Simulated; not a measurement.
**Where P_N puts its levels in the gap of Si3N4 (P6_3/m)**

Aim: at which Fermi levels does P_N in Si3N4 (P6_3/m) change its charge? The model is a cell of 126 host atoms with 1 N taken out and 1 P put in.

Main program and level: unnamed code; place-levels on PBEsol runs: charge-transition levels and formation energies with image-charge correction and potential alignment at the atomic sites; PAW set soft_1.

### 1. Starting point

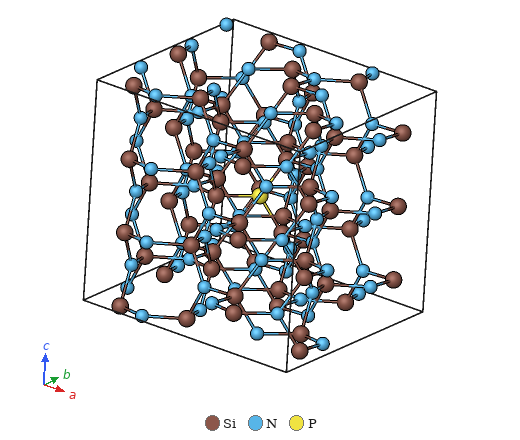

The cell as given, slightly off an axis (silicon brown, nitrogen blue, phosphorus yellow). Bonds to atoms that aren't drawn are left out. Some periodic images of atoms are drawn too.

The cell holds 126 atoms: 54 Si, 71 N and 1 P. Cell: a = 13.206 Å, b = 13.206 Å, c = 8.731 Å, α = 90.0°, β = 90.0°, γ = 120.0°. It derives from Si3N4 (space group P6_3/m). Nearest the centre at fractional (0.576, 0.453, 0.583): P83 at 0.00 Å, Si101 at 1.74 Å, Si59 at 1.74 Å, Si56 at 1.74 Å, N62 at 2.78 Å, N123 at 2.82 Å, N81 at 2.82 Å, N116 at 2.82 Å.

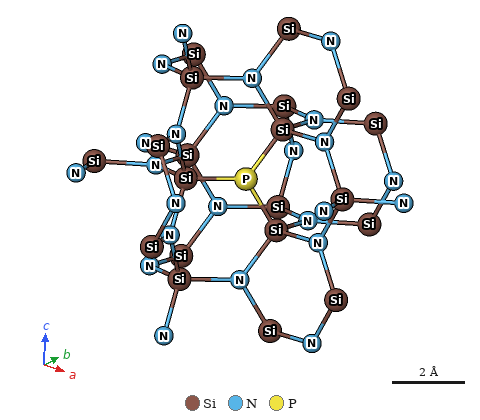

The atoms within 5 Å of the centre.

The host's dielectric constants go in as inputs: (4.29, 4.29, 4.37) for the electrons alone, (8.29, 8.29, 8.25) with the ions, from a response run on this crystal (DFPT, PBEsol) at that run's own cell.

The cell's shortest repeat is 8.7 Å.

### 2. What was run first

Levels follow from differences of total energies between charge states, each relaxed by itself.

Random displacements of about 0.05 Å break the site symmetry at the start, so that the relaxation can reach a distorted minimum if there is one. Forces are taken at one point at (¼, ¼, ¼). The cell holds 1 electron more than the neutral one, with a uniform background that keeps it neutral on the whole. The electron count is odd, so at least one spin is unpaired; this run locks the moment at 1 μB.

The sampling was tested on the host first: at the k-points planned (1x1x1 shifted 0.25 0.25 0.25) its energy lies 0.000 eV an atom from the dense-mesh value, under the bound of 0.02 eV set for this test; that bounds the host's error, not the defect's.

One of the inputs; charge, spin and start change from state to state.

Contents of qm1_M1.relax/input.yaml:

```yaml
crystal:
  lattice:
    - [11.43668588, 6.60297367, 0.0]
    - [-11.43668588, 6.60297367, 0.0]
    - [0.0, 0.0, 2.91025578]
  atoms:
    - { symbol: Si, position: [0.01950046, 0.80655545, 0.75] }
    - { symbol: Si, position: [0.3528338, 0.47322211, 0.75] }
    - { symbol: Si, position: [0.68616713, 0.13988878, 0.75] }
    - { symbol: Si, position: [0.21294502, 0.01950046, 0.25] }
    - { symbol: Si, position: [0.54627835, 0.68616713, 0.25] }
    - { symbol: Si, position: [0.87961168, 0.3528338, 0.25] }
    - { symbol: Si, position: [0.13988878, 0.45372165, 0.25] }
    - { symbol: Si, position: [0.47322211, 0.12038832, 0.25] }
    - { symbol: Si, position: [0.80655545, 0.78705498, 0.25] }
    - { symbol: Si, position: [0.19344455, 0.21294502, 0.75] }
    - { symbol: Si, position: [0.52677789, 0.87961168, 0.75] }
    - { symbol: Si, position: [0.86011122, 0.54627835, 0.75] }
    - { symbol: Si, position: [0.12038832, 0.6471662, 0.75] }
    - { symbol: Si, position: [0.45372165, 0.31383287, 0.75] }
    - { symbol: Si, position: [0.78705498, 0.98049954, 0.75] }
    - { symbol: Si, position: [0.31383287, 0.86011122, 0.25] }
    - { symbol: Si, position: [0.6471662, 0.52677789, 0.25] }
    - { symbol: Si, position: [0.98049954, 0.19344455, 0.25] }
    - { symbol: "N", position: [0.0, 0.66666667, 0.75] }
    - { symbol: "N", position: [0.33333333, 0.33333333, 0.75] }
    - { symbol: "N", position: [0.66666667, 0.0, 0.75] }
    - { symbol: "N", position: [0.0, 0.33333333, 0.25] }
    - { symbol: "N", position: [0.33333333, 0.0, 0.25] }
    - { symbol: "N", position: [0.66666667, 0.66666667, 0.25] }
    - { symbol: "N", position: [0.21345843, 0.45653274, 0.75] }
    - { symbol: "N", position: [0.54679176, 0.12319941, 0.75] }
    - { symbol: "N", position: [0.8801251, 0.78986608, 0.75] }
    - { symbol: "N", position: [0.09025902, 0.8801251, 0.25] }
    - { symbol: "N", position: [0.42359235, 0.54679176, 0.25] }
    - { symbol: "N", position: [0.75692569, 0.21345843, 0.25] }
    - { symbol: "N", position: [0.12319941, 0.57640765, 0.25] }
    - { symbol: "N", position: [0.45653274, 0.24307431, 0.25] }
    - { symbol: "N", position: [0.78986608, 0.90974098, 0.25] }
    - { symbol: "N", position: [0.21013392, 0.09025902, 0.75] }
    - { symbol: "N", position: [0.54346726, 0.75692569, 0.75] }
    - { symbol: "N", position: [0.87680059, 0.42359235, 0.75] }
    - { symbol: "N", position: [0.1198749, 0.21013392, 0.25] }
    - { symbol: "N", position: [0.45320824, 0.87680059, 0.25] }
    - { symbol: "N", position: [0.78654157, 0.54346726, 0.25] }
    - { symbol: "N", position: [0.24307431, 0.78654157, 0.75] }
    - { symbol: "N", position: [0.57640765, 0.45320824, 0.75] }
    - { symbol: "N", position: [0.90974098, 0.1198749, 0.75] }
  supercell: [1, 1, 3]
  defects: [{ substitution: { at: 82, symbol: P } }]
total_charge: -1
basis:
  ecutwfc: 420
  xc_grid: 2
hamiltonian:
  xc: pbesol
  pseudopotentials: { kind: paw, paw: { folder: soft_1 }, xc_functional: pbe }
kpoints:
  mp_grid: { grid: [1, 1, 1], shift: [0.25, 0.25, 0.25] }
magnetization:
  spin_polarized: true
  initial_magnetization: 1
  spin_locking: { lock_magnetization: hard }
scf:
  occupations: { method: fixed }
  max_iter: 80
output:
  forces: true
  charged_corrections: { epsilon: [4.29, 4.29, 4.37], static_epsilon: [8.29, 8.29, 8.25] }
relax:
  f_tol: 0.02
  max_steps: 80
  random_displacement: { amplitude: 0.05, seed: 8294 }
checkpoint:
  write: "../qm1_M1.relax.run"
  compress: false
  write_wavefunctions: true
  write_every: 100000
```

Command:

```console
dft run input.yaml --threads 4 --pin off --max-ram 15073MiB --backend cpu --events-out ev --progress --plain --runs-dir out
```

Defect states can disperse in a cell of this size, so the energy is taken again at a 2×2×2 shifted mesh, on the relaxed structure.

The run of this state that the levels use, under PBEsol:

Contents of qm1_M1.point/input.yaml:

```yaml
crystal:
  checkpoint: "../qm1_M1.relax.run"
  host: checkpoint
total_charge: -1
basis:
  ecutwfc: 420
  xc_grid: 2
hamiltonian:
  xc: pbesol
  pseudopotentials: { kind: paw, paw: { folder: soft_1 }, xc_functional: pbe }
kpoints:
  mp_grid: { grid: [2, 2, 2], shift: [0.5, 0.5, 0.5] }
magnetization:
  spin_polarized: true
  initial_magnetization: 1
  spin_locking: { lock_magnetization: hard }
scf:
  occupations: { method: fermi_dirac, width: 0.01 }
  max_iter: 80
output:
  forces: true
  eigenvalues: true
  charged_corrections:
    epsilon: [4.29, 4.29, 4.37]
    static_epsilon: [8.29, 8.29, 8.25]
    defect_position: [0.576408, 0.453208, 0.583333]
  eigenstates: { localisation: true }
  populations: true
  efg: {}
  band_densities: [{ bands: [v1, v1] }, { bands: [c1, c1] }]
  write_density: true
  write_potential: true
  volumetric_format: npy
  elf: true
checkpoint:
  read: "../qm1_M1.relax.run"
  write: "../qm1_M1.point.run"
  compress: false
  write_wavefunctions: false
  write_every: 100000
```

Relaxations under PBEsol at one point at (¼, ¼, ¼); times on 4 threads of Arm Neoverse V2, shared host:

| charge | moment (μB) | occupations | outcome | steps | largest displacement against the far atoms (Å) | time |
| --- | --- | --- | --- | --- | --- | --- |
| −1 | 1 | fixed | converged | 11 | 0.70 | 9.8 min |
| 0 | 0 | fixed | converged | 11 | 0.44 | 4.6 min |
| +1 | 1 | fixed | converged | 10 | 0.70 | 9.8 min |

Single points under PBEsol at a 2×2×2 shifted mesh; times on 4 threads of Arm Neoverse V2, shared host:

| charge | moment (μB) | occupations | outcome | time |
| --- | --- | --- | --- | --- |
| −1 | 1 | fermi-dirac | converged | 8 min |
| 0 | 0 | fermi-dirac | converged | 3.3 min |
| +1 | 1 | fermi-dirac | converged | 7.6 min |

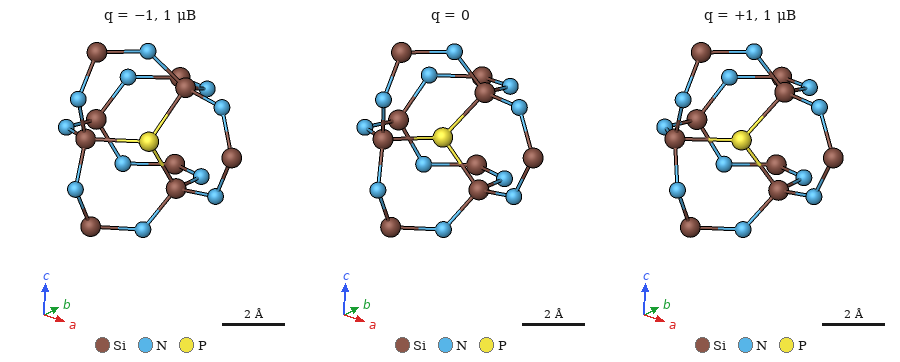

The structures near the centre after relaxation with PBEsol, by charge.

Distances (Å) from P83 to the nearest atoms after relaxation with PBEsol:

| charge | moment (μB) | 1. | 2. | 3. | 4. | 5. | 6. |
| --- | --- | --- | --- | --- | --- | --- | --- |
| −1 | 1 | Si 2.09 | Si 2.11 | Si 2.18 | N 2.73 | N 2.82 | N 2.83 |
| 0 | 0 | Si 2.07 | Si 2.07 | Si 2.10 | Si 2.62 | N 2.66 | N 2.90 |
| +1 | 1 | Si 2.10 | Si 2.10 | Si 2.20 | N 2.79 | N 2.79 | N 2.81 |

### 3. place-levels, PBEsol

A charged cell interacts with its images and the background, and its potential has another zero than the host's. place-levels removes the first by a point-charge model, screened by the static dielectric constant since the ions have relaxed around the charge, and the second by comparing potentials at atoms far from the defect.

The host is a run of the defect-free crystal in the same cutoffs, grids and k-points, so that basis and sampling errors cancel in part in the differences. Its band edges come from a run of the primitive cell that searches the zone for them. The host is run in a cell of 42 atoms on a matching mesh. Chemical potentials are energies per atom of N (N2 molecule) and P (black phosphorus), run with the same functional and cutoff.

Contents of levels.point.yaml:

```yaml
host:
  run: host.point.run
  levels_from: { run: edges.point.run }
states: [qm1_M1.point.run, q0.point.run, qp1_M1.point.run]
geometry_from:
  qm1_M1.point.run: qm1_M1.relax.run
  q0.point.run: q0.relax.run
  qp1_M1.point.run: qp1_M1.relax.run
  host.point.run: host.relax.run
chemical_potentials:
  "N":
    energy: -378.476431
    dataset: "<sha256 of the dataset>"
  P:
    energy: -740.035429
    dataset: "<sha256 of the dataset>"
epsilon: [4.29, 4.29, 4.37]
static_epsilon: [8.29, 8.29, 8.25]
vertical:
  - { from: qm1_M1.point.run, to: qm1_M1.point_neutral.run }
  - { from: qp1_M1.point.run, to: qp1_M1.point_neutral.run }
```

Command:

```console
dft place-levels levels.point.yaml -- --threads 4 --pin off --max-ram 15073MiB
```

Numbers of over 12 decimals in the logs are rounded to 6 here.

The program printed:

```text
[... repeated set-up lines and file paths are left out, and long positions are rounded to six places ...]
(+1/0) 0.457 eV above the valence edge, 3.729 eV under the conduction edge
(0/-1) 3.795 eV above the valence edge, 0.391 eV under the conduction edge
formation energy of charge +1: +4.657 eV with the Fermi level at the valence edge
formation energy of charge 0: +5.114 eV with the Fermi level at the valence edge
formation energy of charge -1: +8.909 eV with the Fermi level at the valence edge
vertical -1 to 0: no energy, since no alignment is typed
  the change from vertical[0].from (qm1_M1.point.run) to vertical[0].to (qm1_M1.point_neutral.run): by its potential at epsilon [4.29, 4.29, 4.37] it stands at 0.683 0.563 0.917, with an rms radius of about 2.2 Å (1.3 1.2 1.3 Å across the planes of the cell's [...]
vertical +1 to 0: no energy, since no alignment is typed
  the change from vertical[1].from (qp1_M1.point.run) to vertical[1].to (qp1_M1.point_neutral.run): by its potential at epsilon [4.29, 4.29, 4.37] it stands at 0.553 0.457 0.584, with an rms radius of about 2.0 Å (1.3 1.3 0.9 Å across the planes of the cell's [...]
  edges by pbesol of host.levels_from (edges.point.run), its mesh sampled to repeats of 26.19 Å (the valence edge +0.130 eV and the conduction edge -0.336 eV from those of the host's own run), gap 4.186 eV; the host is sampled to repeats of 26.41 Å
  the defect's cells are sampled to repeats of 26.41 Å, like sampling
  charge +1: -61329.4126 eV with its correction of +0.297 eV, at epsilon [8.29, 8.29, 8.25], aligned at sites: +0.0788 eV, mean over 93 atomic sites at or beyond 4.37 Å from the defect at [0.5764, 0.4532, 0.5833], with +0.038287 for the charge's moments and [...]
  charge 0: +0.000 eV for its dipole among its images, +0.001 omitted
  charge -1: -61308.9173 eV with its correction of +0.060 eV, at epsilon [8.29, 8.29, 8.25], aligned at sites: +0.1580 eV, mean over 93 atomic sites at or beyond 4.37 Å from the defect at [0.5764, 0.4532, 0.5833], with +0.039045 for the charge's moments and [...]
  of states[1] (q0.point.run): its displacements don't fall off away from the defect: farther atoms stand 0.022 Å off the host's places. [...]
  of states[0] (qm1_M1.point.run): its displacements don't fall off away from the defect: farther atoms stand 0.03 Å off the host's places. [...]
  of vertical[0].from (qm1_M1.point.run): its displacements don't fall off away from the defect: farther atoms stand 0.03 Å off the host's places. [...]
  of vertical[0].to (qm1_M1.point_neutral.run): its displacements don't fall off away from the defect: farther atoms stand 0.03 Å off the host's places. [...]
```

The job ended after 0.44 s (4 threads of Arm Neoverse V2, shared host).

Levels between the charges placed, in eV above the valence top:

|  | gap (eV) | (+1/0) | (0/−1) |
| --- | --- | --- | --- |
| PBEsol | 4.19 | 0.46 | 3.79 |

Corrections by state:

| charge | moment (μB) | image terms and alignment (eV) | band filling (eV) | ε used | over the lowest of its charge, as the program ranks them, band filling apart (eV) |
| --- | --- | --- | --- | --- | --- |
| +1 | 1.0 | 0.297 | - | principal values (8.25, 8.29, 8.29) | 0.000 |
| 0 | 0.0 | 0.000 | - | - | 0.000 |
| −1 | 1.0 | 0.060 | - | principal values (8.25, 8.29, 8.29) | 0.000 |

The charged structures listed were also run neutral, and place-levels reads from each pair, by the potential or the spins, how wide the charge is by which they differ; that can be the carrier of either run.

| charge | rms radius (Å) | spread where it is widest against the cell (Å) | wide from (Å) | reading |
| --- | --- | --- | --- | --- |
| +1 | 2.0 | 1.27 | 1.98 | narrow |
| −1 | 2.2 | 1.33 | 1.51 | narrow |

The neutral runs of these pairs need not share the spin of the lowest neutral state, and very wide values only mean spread over the cell.

From the program's caveats on the states, each cut to its opening words:

- charge 0: its displacements don't fall off away from the defect: farther atoms stand 0.022 Å off the host's places
- charge −1 (1 μB): its displacements don't fall off away from the defect: farther atoms stand 0.03 Å off the host's places
- charge −1 (1 μB): flagged: stability check not made

Chemical potentials of the elements' reference phases, run alike. Formation energy by charge state (elemental references; gap 4.19 eV):

| charge | at valence top (eV) | at conduction bottom (eV) | correction included (eV) |
| --- | --- | --- | --- |
| +1 | 4.66 | 8.84 | 0.30 |
| 0 | 5.11 | 5.11 | 0.00 |
| −1 | 8.91 | 4.72 | 0.06 |

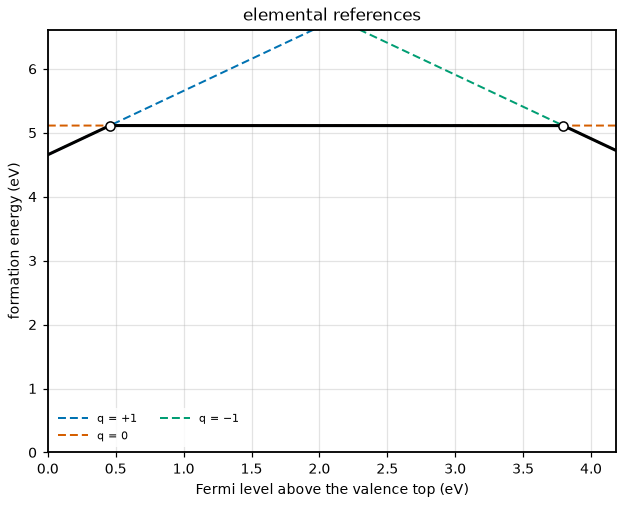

Formation energy against Fermi level; the thick line follows the lowest charge state and circles mark the transition levels.

The charge transition levels (eV, zero at the valence-band top of the host):

|  | conduction bottom | valence top |
| --- | --- | --- |
| P_N | 4.19 | 0.00 |

|  | level | energy (eV) |
| --- | --- | --- |
| P_N | (+1/0) | 0.46 |
| P_N | (0/−1) | 3.79 |

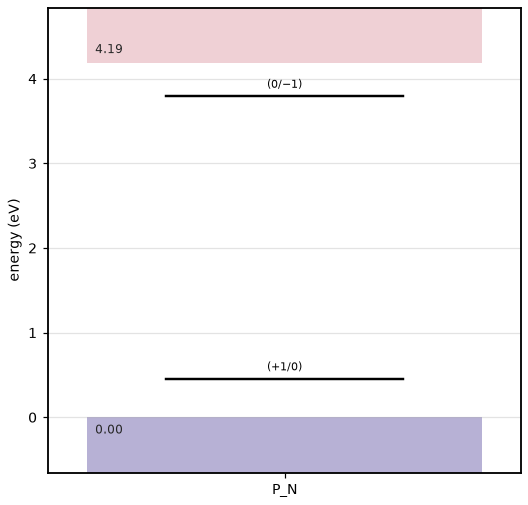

Charge transition levels. Shaded: valence and conduction bands.

### 4. The same at the relaxations' own k-points

The relaxations' own energies give the levels at their sampling, for comparison.

Contents of levels.relax_mesh.yaml:

```yaml
host:
  run: host.relax.run
  levels_from: { run: edges.relax.run }
states: [qm1_M1.relax.run, q0.relax.run, qp1_M1.relax.run]
chemical_potentials:
  "N":
    energy: -378.476431
    dataset: "<sha256 of the dataset>"
  P:
    energy: -740.035429
    dataset: "<sha256 of the dataset>"
```

Command:

```console
dft place-levels levels.relax_mesh.yaml -- --threads 4 --pin off --max-ram 15073MiB
```

The program printed:

```text
(+1/0) 0.455 eV above the valence edge, 3.731 eV under the conduction edge
(0/-1) 3.793 eV above the valence edge, 0.393 eV under the conduction edge
formation energy of charge +1: +4.661 eV with the Fermi level at the valence edge
formation energy of charge 0: +5.116 eV with the Fermi level at the valence edge
formation energy of charge -1: +8.909 eV with the Fermi level at the valence edge
  edges by pbesol of host.levels_from (edges.relax.run), its mesh sampled to repeats of 26.19 Å (the valence edge +0.231 eV and the conduction edge -0.359 eV from those of the host's own run), gap 4.186 eV; the host is sampled to repeats of 15.83 Å
[... the lines on each state left out ...]
```

It took 0.16 s on 4 threads.

Levels between neighbouring charges, in eV above the valence top:

|  | gap (eV) | (+1/0) | (0/−1) |
| --- | --- | --- | --- |
| one point at (¼, ¼, ¼) | 4.19 | 0.45 | 3.79 |
| a 2×2×2 shifted mesh | 4.19 | 0.46 | 3.79 |

Going from one point at (¼, ¼, ¼) to a 2×2×2 shifted mesh moves the levels that carry no band-filling term by up to 0.00 eV and formation energies against the elements by up to 0.00 eV.

### 5. Results

| Item | Value |
| --- | --- |
| gap of the host | 4.19 eV (PBEsol) |
| level (plus 1/0) | 0.46 eV above the valence top |
| level (0/minus 1) | 3.79 eV above the valence top |
| lowest of the charges placed, just above the valence top (0.02 eV) | +1 |
| lowest of the charges placed, just below the conduction bottom (0.02 eV) | −1 |
| lowest formation energy at mid-gap of the charges run, elemental references | 5.11 eV |

Of the charges placed (−1, 0 and +1), the lowest changes at 0.46 eV (+1/0) and 3.79 eV (0/−1) above the valence top, in a gap of 4.19 eV. Charges above +1 and below −1 were not placed, so these runs say nothing of levels that involve them. States placed: +1 at 1 μB; 0 at 0 μB; −1 at 1 μB. Other spin states or structures, where not listed, weren't placed. P is taken at its element; compounds, which aren't counted here, bound the chemical potentials and would shift these formation energies. Going from one point at (¼, ¼, ¼) to a 2×2×2 shifted mesh moves the levels that carry no band-filling term by up to 0.00 eV and formation energies against the elements by up to 0.00 eV. What this leaves open: the images are only 8.7 Å apart; PBEsol makes the gap too small and tends to spread out bound carriers; where a gas molecule sets a chemical potential or the host's formation energy, its binding is uncorrected.

[Logs are printed without paths, hosts, clocks, repeated set-up lines and the standing remarks that a program may print on its own settings, such as how far it seeks lower states.]

[Hosts, paths, dates, database ids (printed as entryN), source tags and the programs' standing remarks are cut or masked in the printed files.]

[Where a table of states has a column of steps, it counts the stored structures, which are thinned; the runs took as many ionic steps or more.]

[A defect's name tells the site on which it was built; relaxed atoms can leave that site.]

[For some hosts the program warned that the k-mesh of the response run may be too coarse for force constants and the static dielectric constant; such warnings are not shown here.]
